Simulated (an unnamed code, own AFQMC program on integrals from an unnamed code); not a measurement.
**RuOF (doublet): AFQMC on the coupled-cluster ladder at angle O2–Ru1–F3 = 86.6°, def2-SVP**

Aim: compute RuOF (doublet) with auxiliary-field quantum Monte Carlo on the same integrals as coupled cluster, and set the energies side by side.

Program: unnamed code, Gaussian basis, and an in-house AFQMC program on its integrals; all values are calculated. Level of theory: def2-SVP, frozen cores. These are calculated values, not measurements.

Plan: CCSD(T) on UHF; PBE (unrestricted); CCSDT(Q) on UHF; r2SCAN (unrestricted); PBE0 (unrestricted); B3LYP (unrestricted); wB97M-V (unrestricted); B2PLYP (unrestricted); Phaseless AFQMC, CISD trial on UHF; Phaseless AFQMC, single-determinant trial on UHF.

## (1) The system

The geometry derives from a PBE0/def2-TZVP stationary point (not a proven minimum). One angle is set to the value named; bond lengths are kept. No spin-orbit coupling is included. Elements past krypton take def2 core potentials.

3 atoms, charge 0, spin multiplicity 2.

Atoms are counted from 1 here; the program's logs count them from 0.

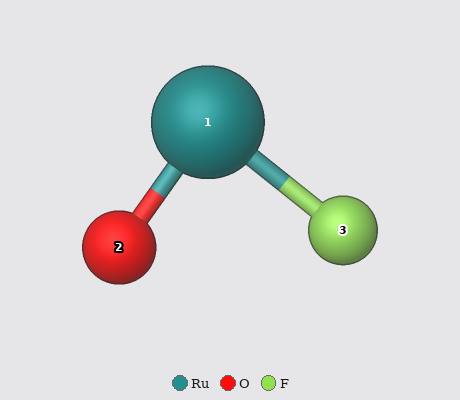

The geometry (ruthenium teal, oxygen red, fluorine green); atoms are numbered from 1 in the order of the file.

As a file:

```xyz
3
FORu
Ru   -0.32345    0.00000   -0.04432
O     0.85197    0.00000   -1.15199
F     1.00327    0.00000    1.20592
```

## (2) CCSD(T) on UHF

in.yaml

```yaml
crystal:
  periodic: [false, false, false]
  atoms:
    - {symbol: Ru, position_ang: [-0.323455, 0.000000, -0.044321]}
    - {symbol: O, position_ang: [0.851970, 0.000000, -1.151987]}
    - {symbol: F, position_ang: [1.003274, 0.000000, 1.205925]}
basis:
  gaussian: {orbitals: def2-SVP}
magnetization: {spin_polarized: true, initial_magnetization: 1}
correlation: {method: ccsd_t, electrons: outside_noble_gas, hamiltonian_folder: ham}
```

The run is started by

```console
$ dft run in.yaml --threads 1 --pin off --events-out ev --progress --plain --max-ram 24576MiB --backend cuda --devices 0, --max-vram 18GiB
```

Log, shortened:

```text
Functional definition: HF
  name "HF"
  cite "Fock, Z. Phys. 61, 126 (1930) doi:10.1007/BF01340294"
  parent pbe
[...]
590 factors; integrals over basis functions are off by at most 6.4e-4 eV
[...]
mean field -7296.39677836 eV, -268.1376359293 hartree, gradient 2.9e-8 eV, S^2 1.791133; 50 other end points of the search recorded, 0 dependent functions left out
determinant -7296.39677836 eV, -268.1376359293 hartree, with singles and doubles -7311.93262908 eV, -268.7085679128 hartree
determinant -7296.39138148 eV, -268.1374375977 hartree, with singles and doubles -7311.94829669 eV, -268.7091436869 hartree
determinant -7296.36527271 eV, -268.1364781182 hartree, with singles and doubles -7311.90508953 eV, -268.7075558531 hartree
determinant -7296.30338349 eV, -268.1342037310 hartree, with singles and doubles -7312.00651056 eV, -268.7112830070 hartree
determinant -7296.29118675 eV, -268.1337555091 hartree, with singles and doubles -7312.01534240 eV, -268.7116075713 hartree
determinant -7296.28919436 eV, -268.1336822903 hartree, with singles and doubles -7311.82232629 eV, -268.7045143600 hartree
determinant -7296.27603220 eV, -268.1331985897 hartree, with singles and doubles -7311.92859001 eV, -268.7084194796 hartree
determinant -7296.18075933 eV, -268.1296973766 hartree, with singles and doubles -7311.73131517 eV, -268.7011697629 hartree
[...]
determinant -7296.18075933 eV, -268.1296973766 hartree, with singles and doubles -7311.93309843 eV, -268.7085851609 hartree
determinant -7296.10844158 eV, -268.1270397480 hartree, with singles and doubles -7311.99666532 eV, -268.7109212011 hartree
determinant -7296.03416641 eV, -268.1243101861 hartree, with singles and doubles -7311.99342580 eV, -268.7108021512 hartree
determinant -7296.02703632 eV, -268.1240481601 hartree, with singles and doubles -7312.01657675 eV, -268.7116529325 hartree
determinant -7296.01734952 eV, -268.1236921768 hartree, with singles and doubles -7312.01843809 eV, -268.7117213355 hartree
determinant -7296.00277252 eV, -268.1231564819 hartree, with singles and doubles -7311.99142040 eV, -268.7107284538 hartree
determinant -7295.89625945 eV, -268.1192421987 hartree, with singles and doubles -7312.02470406 eV, -268.7119516057 hartree
determinant -7295.39603494 eV, -268.1008592871 hartree, with singles and doubles -7312.00979851 eV, -268.7114038370 hartree
determinant -7294.84926964 eV, -268.0807660327 hartree, with singles and doubles -7311.61934608 eV, -268.6970549749 hartree
6 core orbitals not correlated: weight in the atoms' cores, before any rotation towards them, 0.991 or more for the frozen orbitals, at most 0.007 for the correlated occupied ones
reference -7295.39603494 eV, -268.1008592871 hartree; 11, 10 occupied and 42, 43 virtual orbitals, 590 factors
second order -17.27812477 eV of doubles, -0.00000000 eV of singles
cycle   1  -16.61378559 eV  change   -2.2e-5 eV  update   4.6e-5
cycle   2  -16.61377506 eV  change    1.1e-5 eV  update   1.4e-5
perturbative correction -0.82598975 eV, -0.0303545635 hartree
Total energy: -7312.83579976 eV, -268.7417588229 hartree
```

Run time: 30 s. Hardware: 1 × NVIDIA H100 80GB HBM3 with 1 thread of AMD EPYC 7R13 (Zen 3), shared host; peak host memory 0.83 GiB.

From the report: ⟨S²⟩ of the determinant 0.818 (pure doublet: 0.75); correlation -17.4398 eV; T1 0.057; largest double amplitude 0.07.

This run also writes the integrals to the folder ham.

## (3) PBE (unrestricted)

in.yaml: that of step 2 with these lines changed.

```diff
@@ -9,2 +9,3 @@
 magnetization: {spin_polarized: true, initial_magnetization: 1}
-correlation: {method: ccsd_t, electrons: outside_noble_gas, hamiltonian_folder: ham}
+hamiltonian: {xc: {name: PBE}}
+output: {orbitals: {seedname: orbitals}}
```

The run is started by

```console
$ dft run in.yaml --threads 1 --pin off --events-out ev --progress --plain --max-ram 8192MiB --backend cpu
```

Log, shortened:

```text
Functional definition: PBE
  name "PBE"
  cite "Perdew, Burke & Ernzerhof, Phys. Rev. Lett. 77, 3865 (1996) doi:10.1103/PhysRevLett.77.3865"
  parent pbe
[...]
590 factors; their error is unknown
[...]
mean field -7336.07235442 eV, -269.5956864564 hartree, gradient 8.7e-6 eV, S^2 1.329620; 30 other end points of the search recorded, 0 dependent functions left out
reference -7336.07239887 eV, -269.5956880898 hartree; 17, 16 occupied and 42, 43 virtual orbitals, 590 factors
Total energy: -7336.07239887 eV, -269.5956880898 hartree
```

Run time: 71 s. Hardware: 1 thread of AMD EPYC 7R13 (Zen 3), shared host; peak memory 0.73 GiB.

From the report: ⟨S²⟩ of the determinant 1.330 (pure doublet: 0.75). The determinant is far from a pure spin state, so its energy mixes those of several spin states (harmless only where they are near-degenerate, as at dissociation).

## (4) CCSDT(Q) on UHF

in.yaml: that of step 3 with these lines changed.

```diff
@@ -9,3 +9,2 @@
 magnetization: {spin_polarized: true, initial_magnetization: 1}
-hamiltonian: {xc: {name: PBE}}
-output: {orbitals: {seedname: orbitals}}
+correlation: {method: ccsdt_q, electrons: outside_noble_gas}
```

The run is started by

```console
$ dft run in.yaml --threads 1 --pin off --events-out ev --progress --plain --max-ram 24576MiB --backend cuda --devices 0, --max-vram 18GiB
```

Log, shortened:

```text
Functional definition: HF
  name "HF"
  cite "Fock, Z. Phys. 61, 126 (1930) doi:10.1007/BF01340294"
  parent pbe
[...]
1074 factors; integrals over basis functions are off by at most 1.2e-7 eV
[...]
mean field -7296.39710551 eV, -268.1376479518 hartree, gradient 3.2e-8 eV, S^2 1.791133; 52 other end points of the search recorded, 0 dependent functions left out
determinant -7296.39710551 eV, -268.1376479518 hartree, with singles and doubles -7311.93297634 eV, -268.7085806742 hartree
determinant -7296.39171214 eV, -268.1374497493 hartree, with singles and doubles -7311.94863973 eV, -268.7091562931 hartree
determinant -7296.36559068 eV, -268.1364898032 hartree, with singles and doubles -7311.90543127 eV, -268.7075684118 hartree
determinant -7296.30371114 eV, -268.1342157720 hartree, with singles and doubles -7312.00685242 eV, -268.7112955701 hartree
[...]
determinant -7295.89658446 eV, -268.1192541427 hartree, with singles and doubles -7312.02503301 eV, -268.7119636946 hartree
determinant -7295.39634978 eV, -268.1008708572 hartree, with singles and doubles -7312.01012950 eV, -268.7114160005 hartree
determinant -7294.84960092 eV, -268.0807782073 hartree, with singles and doubles -7311.61969228 eV, -268.6970676973 hartree
[...]
6 core orbitals not correlated: weight in the atoms' cores, before any rotation towards them, 0.991 or more for the frozen orbitals, at most 0.007 for the correlated occupied ones
reference -7295.39634978 eV, -268.1008708571 hartree; 11, 10 occupied and 42, 43 virtual orbitals, 1074 factors
second order -17.27817248 eV of doubles, -0.00000000 eV of singles
cycle   1  -15.02313645 eV  change     2.3e0 eV  update   3.0e-1
[...]
cycle  80  -17.50222965 eV  change    1.6e-7 eV  update   1.4e-6
perturbative correction -0.12937854 eV, -0.0047545738 hartree
Total energy: -7313.02795798 eV, -268.7488205073 hartree
```

Run time: 58 s. Hardware: 1 × NVIDIA H100 80GB HBM3 with 1 thread of AMD EPYC 7R13 (Zen 3), shared host; peak host memory 0.96 GiB.

From the report: ⟨S²⟩ of the determinant 0.818 (pure doublet: 0.75); correlation -17.6316 eV; T1 0.075; largest double amplitude 0.09.

## (5) r2SCAN (unrestricted)

in.yaml: that of step 4 with these lines changed.

```diff
@@ -9,2 +9,2 @@
 magnetization: {spin_polarized: true, initial_magnetization: 1}
-correlation: {method: ccsdt_q, electrons: outside_noble_gas}
+hamiltonian: {xc: {name: r2SCAN}}
```

The run is started by

```console
$ dft run in.yaml --threads 1 --pin off --events-out ev --progress --plain --max-ram 8192MiB --backend cpu
```

Log, shortened:

```text
Functional definition: r2SCAN
  name "r2SCAN"
  cite "Furness, Kaplan, Ning, Perdew & Sun, J. Phys. Chem. Lett. 11, 8208 (2020) doi:10.1021/acs.jpclett.0c02405"
  cite "Furness, Kaplan, Ning, Perdew & Sun, J. Phys. Chem. Lett. 11, 9248 (2020) doi:10.1021/acs.jpclett.0c03077"
  parent r2scan
[...]
590 factors; their error is unknown
[...]
mean field -7338.60137881 eV, -269.6886263884 hartree, gradient 3.5e-6 eV, S^2 1.478902; 23 other end points of the search recorded, 0 dependent functions left out
reference -7338.60140525 eV, -269.6886273602 hartree; 17, 16 occupied and 42, 43 virtual orbitals, 590 factors
Total energy: -7338.60140525 eV, -269.6886273602 hartree
```

Wall time 73 s (1 thread of AMD EPYC 7R13 (Zen 3), shared host); peak memory 0.73 GiB.

From the report: ⟨S²⟩ of the determinant 1.479 (pure doublet: 0.75). The determinant is far from a pure spin state, so its energy mixes those of several spin states (harmless only where they are near-degenerate, as at dissociation).

## (6) PBE0 (unrestricted)

in.yaml: that of step 5 with these lines changed.

```diff
@@ -9,2 +9,3 @@
 magnetization: {spin_polarized: true, initial_magnetization: 1}
-hamiltonian: {xc: {name: r2SCAN}}
+hamiltonian: {xc: {name: PBE0}}
+output: {orbitals: {seedname: orbitals}}
```

Launched as before.

Log, shortened:

```text
Functional definition: PBE0
  name "PBE0"
  cite "Adamo & Barone, J. Chem. Phys. 110, 6158 (1999) doi:10.1063/1.478522"
  cite "Perdew, Burke & Ernzerhof, Phys. Rev. Lett. 77, 3865 (1996) doi:10.1103/PhysRevLett.77.3865"
  parent pbe
[...]
590 factors; integrals over basis functions are off by at most 6.4e-4 eV
[...]
mean field -7334.11295837 eV, -269.5236799798 hartree, gradient 2.4e-6 eV, S^2 1.469399; 22 other end points of the search recorded, 0 dependent functions left out
reference -7334.11299199 eV, -269.5236812152 hartree; 17, 16 occupied and 42, 43 virtual orbitals, 590 factors
Total energy: -7334.11299199 eV, -269.5236812152 hartree
```

Run time: 38 s. Hardware: 1 thread of AMD EPYC 7R13 (Zen 3), shared host; peak memory 1.6 GiB.

From the report: ⟨S²⟩ of the determinant 1.469 (pure doublet: 0.75). The determinant is far from a pure spin state, so its energy mixes those of several spin states (harmless only where they are near-degenerate, as at dissociation).

## (7) B3LYP (unrestricted)

in.yaml: that of step 6 with these lines changed.

```diff
@@ -9,3 +9,2 @@
 magnetization: {spin_polarized: true, initial_magnetization: 1}
-hamiltonian: {xc: {name: PBE0}}
-output: {orbitals: {seedname: orbitals}}
+hamiltonian: {xc: {name: B3LYP}}
```

The command is unchanged.

Log, shortened:

```text
Functional definition: B3LYP
  name "B3LYP"
  cite "Stephens, Devlin, Chabalowski & Frisch, J. Phys. Chem. 98, 11623 (1994) doi:10.1021/j100096a001"
  cite "Becke, Phys. Rev. A 38, 3098 (1988) doi:10.1103/PhysRevA.38.3098"
  cite "Lee, Yang & Parr, Phys. Rev. B 37, 785 (1988) doi:10.1103/PhysRevB.37.785"
  cite "Vosko, Wilk & Nusair, Can. J. Phys. 58, 1200 (1980) doi:10.1139/p80-159"
[...]
590 factors; integrals over basis functions are off by at most 6.4e-4 eV
[...]
mean field -7340.17880100 eV, -269.7465955850 hartree, gradient 5.9e-6 eV, S^2 1.386364; 23 other end points of the search recorded, 0 dependent functions left out
reference -7340.17901203 eV, -269.7466033402 hartree; 17, 16 occupied and 42, 43 virtual orbitals, 590 factors
Total energy: -7340.17901203 eV, -269.7466033402 hartree
```

Wall time 42 s (1 thread of AMD EPYC 7R13 (Zen 3), shared host); peak memory 1.6 GiB.

From the report: ⟨S²⟩ of the determinant 1.386 (pure doublet: 0.75). The determinant is far from a pure spin state, so its energy mixes those of several spin states (harmless only where they are near-degenerate, as at dissociation).

(Part 1 of 2 ends here.)
